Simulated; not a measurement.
**C₂H₇ClFHfNSe: a spread of methods and bases**

How do the results and run time of C₂H₇ClFHfNSe respond when the settings are drawn wide?

Method: the settings change from run to run; program: unnamed code, Gaussian basis.

1 further run of the same task is left out (it didn't finish).

## 1. The molecule

The geometry comes from an earlier relaxation with PBE0-D4 in a triple-zeta def2 set; it is a stationary point, not always the lowest conformer. Hf takes a core potential in def2 sets; no spin-orbit term is included.

14 atoms, charge 0, spin multiplicity 1.

Atoms are counted from 1 here; the program's logs count them from 0.

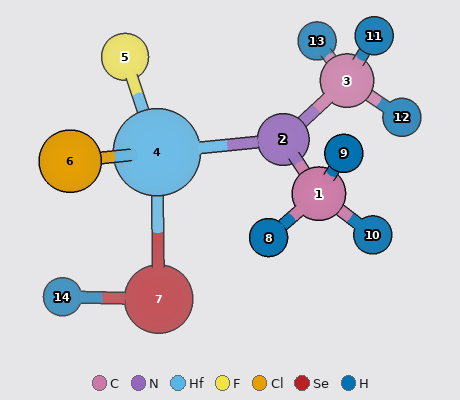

The structure; colours as in the key; atoms are numbered from 1 in the order of the file.

## 2. PBE0/def2-mTZVP

Set apart from the defaults: charge +1, multiplicity 2.

in.yaml

```yaml
crystal:
  periodic: [false, false, false]
  atoms:
    - {symbol: C, position_ang: [-0.395460, -0.232714, 1.556865]}
    - {symbol: N, position_ang: [0.364662, -0.054806, 0.336184]}
    - {symbol: C, position_ang: [1.705694, -0.587526, 0.410193]}
    - {symbol: Hf, position_ang: [-0.498294, 0.875702, -1.194679]}
    - {symbol: F, position_ang: [0.847314, 1.286018, -2.473152]}
    - {symbol: Cl, position_ang: [-1.682050, 2.778430, -0.449269]}
    - {symbol: Se, position_ang: [-2.091347, -0.963823, -2.057848]}
    - {symbol: H, position_ang: [-1.405871, 0.178070, 1.455047]}
    - {symbol: H, position_ang: [0.083836, 0.276584, 2.402136]}
    - {symbol: H, position_ang: [-0.496303, -1.296066, 1.805953]}
    - {symbol: H, position_ang: [2.277981, -0.107428, 1.214233]}
    - {symbol: H, position_ang: [1.688995, -1.666535, 0.608047]}
    - {symbol: H, position_ang: [2.240165, -0.424628, -0.528306]}
    - {symbol: H, position_ang: [-2.639333, -0.061288, -3.085404]}
basis:
  gaussian: {orbitals: def2-mTZVP}
total_charge: 1
magnetization: {spin_polarized: true, initial_magnetization: 1}
hamiltonian: {xc: {name: PBE0}}
output: {forces: true}
```

Started as:

```sh
dft run in.yaml --threads 2 --pin off --events-out ev --progress --plain --max-ram 20480MiB --backend cpu
```

Output (excerpt; [...] marks lines left out):

```text
Functional definition: PBE0
  name "PBE0"
  cite "Adamo & Barone, J. Chem. Phys. 110, 6158 (1999) doi:10.1063/1.478522"
  cite "Perdew, Burke & Ernzerhof, Phys. Rev. Lett. 77, 3865 (1996) doi:10.1103/PhysRevLett.77.3865"
  parent pbe
[...]
1823 factors; integrals over basis functions are off by at most 1.1e-3 eV
[...]
mean field -85554.66421023 eV, -3144.0759186917 hartree, gradient 3.3e-5 eV, S^2 0.769712; 5 other end points of the search recorded, 0 dependent functions left out
[...]
reference -85554.66424841 eV, -3144.0759200949 hartree; 49, 48 occupied and 142, 143 virtual orbitals, 1823 factors
Total energy: -85554.66424841 eV, -3144.0759200949 hartree
Atom 0 at    -0.395460    -0.232714     1.556865 Å, force    -0.473820     0.060107    -0.179921 eV/Å
Atom 1 at     0.364662    -0.054806     0.336184 Å, force     1.095959    -1.112368     1.907071 eV/Å
Atom 2 at     1.705694    -0.587526     0.410193 Å, force     0.264001     0.047148    -0.473860 eV/Å
Atom 3 at    -0.498294     0.875702    -1.194679 Å, force    -0.242973     2.155349    -1.607419 eV/Å
Atom 4 at     0.847314     1.286018    -2.473152 Å, force    -0.588085    -0.222179     0.494178 eV/Å
Atom 5 at    -1.682050     2.778430    -0.449269 Å, force     0.281379    -0.570024    -0.119476 eV/Å
Atom 6 at    -2.091347    -0.963823    -2.057848 Å, force    -0.501813    -0.371098     0.190634 eV/Å
Atom 7 at    -1.405871     0.178070     1.455047 Å, force     0.026737     0.034476     0.058453 eV/Å
Atom 8 at     0.083836     0.276584     2.402136 Å, force     0.062134    -0.020785    -0.048901 eV/Å
Atom 9 at    -0.496303    -1.296066     1.805953 Å, force     0.161907    -0.008164     0.005427 eV/Å
Atom 10 at     2.277981    -0.107428     1.214233 Å, force    -0.121275    -0.011310     0.047006 eV/Å
Atom 11 at     1.688995    -1.666535     0.608047 Å, force    -0.074986     0.036976     0.089233 eV/Å
Atom 12 at     2.240165    -0.424628    -0.528306 Å, force    -0.008457    -0.004954     0.042716 eV/Å
Atom 13 at    -2.639333    -0.061288    -3.085404 Å, force     0.119290    -0.013172    -0.405141 eV/Å
Dipole moment:     0.346761    -0.790370     0.836981 e Å
```

Wall time 64 s (2 threads, shared host); peak memory 0.95 GiB.

Largest force 2.700 eV/Å, ⟨S²⟩ 0.770.

## 3. PBE0-DH/def2-mTZVP

in.yaml: that of step 2 with these lines changed.

```diff
@@ -19,5 +19,2 @@
   gaussian: {orbitals: def2-mTZVP}
-total_charge: 1
-magnetization: {spin_polarized: true, initial_magnetization: 1}
-hamiltonian: {xc: {name: PBE0}}
-output: {forces: true}
+hamiltonian: {xc: {name: PBE0-DH}}
```

Launched as before.

Output (excerpt; [...] marks lines left out):

```text
Functional definition: PBE0-DH
  name "PBE0-DH"
  cite "Brémond & Adamo, J. Chem. Phys. 135, 024106 (2011) doi:10.1063/1.3604569"
  cite "Perdew, Burke & Ernzerhof, Phys. Rev. Lett. 77, 3865 (1996) doi:10.1103/PhysRevLett.77.3865"
[...]
1823 factors; integrals over basis functions are off by at most 1.1e-3 eV
[...]
mean field -85553.09119648 eV, -3144.0181115028 hartree, gradient 6.0e-6 eV, S^2 0.000000; 0 other end points of the search recorded, 0 dependent functions left out
18 core orbitals not correlated: weight in the atoms' cores, before any rotation towards them, 1.000 or more for the frozen orbitals, at most 0.000 for the correlated occupied ones
reference -85553.09122284 eV, -3144.0181124713 hartree; 31, 31 occupied and 142, 142 virtual orbitals, 1823 factors
second order -42.45221277 eV of doubles, -0.00000000 eV of singles
Total energy: -85558.39774943 eV, -3144.2131237268 hartree
```

It took 15 s on 2 threads, shared host.

## 4. wB97X-V/def2-SVP

This run has charge -1, multiplicity 2, atoms shaken by 0.15 Å, the search for lower states set to off.

in.yaml

```yaml
crystal:
  periodic: [false, false, false]
  atoms:
    - {symbol: C, position_ang: [-0.619584, -0.246782, 1.414464]}
    - {symbol: N, position_ang: [0.220826, -0.163147, 0.361527]}
    - {symbol: C, position_ang: [2.009994, -0.456640, 0.408369]}
    - {symbol: Hf, position_ang: [-0.447730, 0.879227, -1.017922]}
    - {symbol: F, position_ang: [0.940905, 1.087164, -2.351530]}
    - {symbol: Cl, position_ang: [-1.577578, 2.627105, -0.452449]}
    - {symbol: Se, position_ang: [-2.057520, -0.857921, -2.234120]}
    - {symbol: H, position_ang: [-1.519240, -0.130196, 1.618782]}
    - {symbol: H, position_ang: [0.061594, 0.565414, 2.514760]}
    - {symbol: H, position_ang: [-0.549607, -1.264379, 1.465893]}
    - {symbol: H, position_ang: [2.285063, -0.131151, 1.041631]}
    - {symbol: H, position_ang: [1.727812, -1.702427, 0.446475]}
    - {symbol: H, position_ang: [2.380601, -0.527052, -0.418688]}
    - {symbol: H, position_ang: [-2.433383, -0.087192, -3.027893]}
basis:
  gaussian: {orbitals: def2-SVP}
total_charge: -1
magnetization: {spin_polarized: true, initial_magnetization: 1}
hamiltonian: {xc: {name: wB97X-V}}
scf: {lower_state_search: off}
output: {forces: true}
```

Launched as before.

Output (excerpt; [...] marks lines left out):

```text
Functional definition: wB97X-V
  name "wB97X-V"
  cite "Mardirossian & Head-Gordon, Phys. Chem. Chem. Phys. 16, 9904 (2014) doi:10.1039/C3CP54374A"
  cite "Becke, J. Chem. Phys. 107, 8554 (1997) doi:10.1063/1.475007"
  cite "Vydrov & Van Voorhis, J. Chem. Phys. 133, 244103 (2010) doi:10.1063/1.3521275"
[...]
      + integral(e_c_pw_opposite_spin*poly(b97_u_opposite, cos0, cos1)) + vv10(b, c)
[...]
1711 factors; integrals over basis functions are off by at most 1.2e-3 eV
417 factors; integrals over basis functions are off by at most 8.4e-6 eV
[...]
mean field -85540.00005182 eV, -3143.5370208098 hartree, gradient 7.4e-6 eV, S^2 0.759638; 0 other end points of the search recorded, 0 dependent functions left out
[...]
reference -85540.00004981 eV, -3143.5370207359 hartree; 50, 49 occupied and 123, 124 virtual orbitals, 1711 factors
Total energy: -85540.00004981 eV, -3143.5370207359 hartree
[...]
Atom 6 at    -2.057520    -0.857921    -2.234120 Å, force     4.587765    -9.472839     9.894613 eV/Å
Atom 7 at    -1.519240    -0.130196     1.618782 Å, force    -9.436912     2.991341     1.038598 eV/Å
Atom 8 at     0.061594     0.565414     2.514760 Å, force    -1.365339    -1.750463    -1.572939 eV/Å
Atom 9 at    -0.549607    -1.264379     1.465893 Å, force    -0.084610    -4.375701     2.301865 eV/Å
Atom 10 at     2.285063    -0.131151     1.041631 Å, force    12.279224    13.942616    27.248638 eV/Å
Atom 11 at     1.727812    -1.702427     0.446475 Å, force     1.081680     2.995023     0.978564 eV/Å
Atom 12 at     2.380601    -0.527052    -0.418688 Å, force     4.745037     0.719892   -10.268221 eV/Å
Atom 13 at    -2.433383    -0.087192    -3.027893 Å, force    -4.758512     9.537237   -10.003860 eV/Å
Dipole moment:    -0.321112     0.280157    -0.553754 e Å
Checks for a lower state left out: stability, starts, cluster_reference, orbital_swaps, neighbouring_geometries, increment
```

It took 49 s on 2 threads, shared host; peak memory 0.91 GiB.

Largest force 32.980 eV/Å, ⟨S²⟩ 0.760.

## 5. r2SCAN50/def2-TZVPD

This run has atoms shaken by 0.08 Å.

in.yaml

```yaml
crystal:
  periodic: [false, false, false]
  atoms:
    - {symbol: C, position_ang: [-0.331802, -0.234939, 1.573896]}
    - {symbol: N, position_ang: [0.198232, -0.176536, 0.409989]}
    - {symbol: C, position_ang: [1.713197, -0.740077, 0.415876]}
    - {symbol: Hf, position_ang: [-0.573461, 0.856896, -1.173305]}
    - {symbol: F, position_ang: [1.014039, 1.292254, -2.350844]}
    - {symbol: Cl, position_ang: [-1.664376, 2.691782, -0.492453]}
    - {symbol: Se, position_ang: [-2.021902, -0.855998, -2.138783]}
    - {symbol: H, position_ang: [-1.328043, 0.188508, 1.447468]}
    - {symbol: H, position_ang: [0.108033, 0.365156, 2.429247]}
    - {symbol: H, position_ang: [-0.506963, -1.341685, 1.959892]}
    - {symbol: H, position_ang: [2.366477, 0.096591, 1.110026]}
    - {symbol: H, position_ang: [1.640964, -1.675731, 0.654309]}
    - {symbol: H, position_ang: [2.280268, -0.296823, -0.516911]}
    - {symbol: H, position_ang: [-2.501169, -0.075141, -3.043405]}
basis:
  gaussian: {orbitals: def2-TZVPD}
hamiltonian: {xc: {name: r2SCAN50}}
```

Started as:

```sh
dft run in.yaml --threads 2 --pin off --events-out ev --progress --plain --max-ram 20480MiB --backend cuda --devices 0, --max-vram 18GiB
```

Output (excerpt; [...] marks lines left out):

```text
Functional definition: r2SCAN50
  name "r2SCAN50"
  cite "Bursch, Neugebauer, Ehlert & Grimme, J. Chem. Phys. 156, 134105 (2022) doi:10.1063/5.0086040"
  cite "Furness, Kaplan, Ning, Perdew & Sun, J. Phys. Chem. Lett. 11, 8208 (2020) doi:10.1021/acs.jpclett.0c02405"
  cite "Furness, Kaplan, Ning, Perdew & Sun, J. Phys. Chem. Lett. 11, 9248 (2020) doi:10.1021/acs.jpclett.0c03077"
  parent r2scan
[...]
2532 factors; their error is unknown
[...]
mean field -85572.76719168 eV, -3144.7411909894 hartree, gradient 2.3e-5 eV, S^2 0.000000; 0 other end points of the search recorded, 0 dependent functions left out
reference -85572.76720871 eV, -3144.7411916151 hartree; 49, 49 occupied and 311, 311 virtual orbitals, 2532 factors
Total energy: -85572.76720871 eV, -3144.7411916151 hartree
```

Wall time 4.4 s (1 × H100 (card shared with other runs) with 2 threads, shared host); peak host memory 0.95 GiB.

## 6. wPBEh/def2-TZVP

Set apart from the defaults: charge +1, multiplicity 2, the search for lower states set to light.

in.yaml

```yaml
crystal:
  periodic: [false, false, false]
  atoms:
    - {symbol: C, position_ang: [-0.395460, -0.232714, 1.556865]}
    - {symbol: N, position_ang: [0.364662, -0.054806, 0.336184]}
    - {symbol: C, position_ang: [1.705694, -0.587526, 0.410193]}
    - {symbol: Hf, position_ang: [-0.498294, 0.875702, -1.194679]}
    - {symbol: F, position_ang: [0.847314, 1.286018, -2.473152]}
    - {symbol: Cl, position_ang: [-1.682050, 2.778430, -0.449269]}
    - {symbol: Se, position_ang: [-2.091347, -0.963823, -2.057848]}
    - {symbol: H, position_ang: [-1.405871, 0.178070, 1.455047]}
    - {symbol: H, position_ang: [0.083836, 0.276584, 2.402136]}
    - {symbol: H, position_ang: [-0.496303, -1.296066, 1.805953]}
    - {symbol: H, position_ang: [2.277981, -0.107428, 1.214233]}
    - {symbol: H, position_ang: [1.688995, -1.666535, 0.608047]}
    - {symbol: H, position_ang: [2.240165, -0.424628, -0.528306]}
    - {symbol: H, position_ang: [-2.639333, -0.061288, -3.085404]}
basis:
  gaussian: {orbitals: def2-TZVP}
total_charge: 1
magnetization: {spin_polarized: true, initial_magnetization: 1}
hamiltonian: {xc: {name: wPBEh}}
scf: {lower_state_search: light}
output: {forces: true}
```

Started as:

```sh
dft run in.yaml --threads 2 --pin off --events-out ev --progress --plain --max-ram 20480MiB --backend cpu
```

Output (excerpt; [...] marks lines left out):

```text
Functional definition: wPBEh
  name "wPBEh"
  cite "Heyd, Scuseria & Ernzerhof, J. Chem. Phys. 118, 8207 (2003) doi:10.1063/1.1564060"
  cite "Krukau, Vydrov, Izmaylov & Scuseria, J. Chem. Phys. 125, 224106 (2006) doi:10.1063/1.2404663"
  cite "Heyd & Scuseria, J. Chem. Phys. 120, 7274 (2004) doi:10.1063/1.1668634"
  cite "Ernzerhof & Perdew, J. Chem. Phys. 109, 3313 (1998) doi:10.1063/1.476928"
  cite "Perdew, Burke & Ernzerhof, Phys. Rev. Lett. 77, 3865 (1996) doi:10.1103/PhysRevLett.77.3865"
  parent pbe
[...]
2052 factors; their error is unknown
133 factors; integrals over basis functions are off by at most 3.3e-7 eV
[...]
mean field -85556.78279370 eV, -3144.1537751981 hartree, gradient 2.3e-5 eV, S^2 0.767939; 5 other end points of the search recorded, 0 dependent functions left out
[...]
Atom 4 at     0.847314     1.286018    -2.473152 Å, force    -0.579983    -0.222738     0.517000 eV/Å
Atom 5 at    -1.682050     2.778430    -0.449269 Å, force     0.371640    -0.682114    -0.157702 eV/Å
Atom 6 at    -2.091347    -0.963823    -2.057848 Å, force    -0.526964    -0.301425     0.093038 eV/Å
Atom 7 at    -1.405871     0.178070     1.455047 Å, force     0.029411     0.047456     0.021282 eV/Å
Atom 8 at     0.083836     0.276584     2.402136 Å, force     0.087129    -0.017851    -0.046215 eV/Å
Atom 9 at    -0.496303    -1.296066     1.805953 Å, force     0.177965    -0.025315    -0.000450 eV/Å
Atom 10 at     2.277981    -0.107428     1.214233 Å, force    -0.128431    -0.006850     0.070549 eV/Å
Atom 11 at     1.688995    -1.666535     0.608047 Å, force    -0.086644     0.026525     0.105542 eV/Å
Atom 12 at     2.240165    -0.424628    -0.528306 Å, force    -0.027478     0.008985     0.027020 eV/Å
Atom 13 at    -2.639333    -0.061288    -3.085404 Å, force     0.170470    -0.075642    -0.290893 eV/Å
Dipole moment:     0.380275    -0.767256     0.876894 e Å
```

It took 1.9 min on 2 threads, shared host; peak memory 1.9 GiB.

Largest force 2.939 eV/Å, ⟨S²⟩ 0.768.

(Continued in part 2 of 2.)

Hardware used for the timed runs behind this: 2 threads (processor not recorded), plus one NVIDIA H100 GPU for one of the runs. Some GPUs were shared, and the program was a development build.
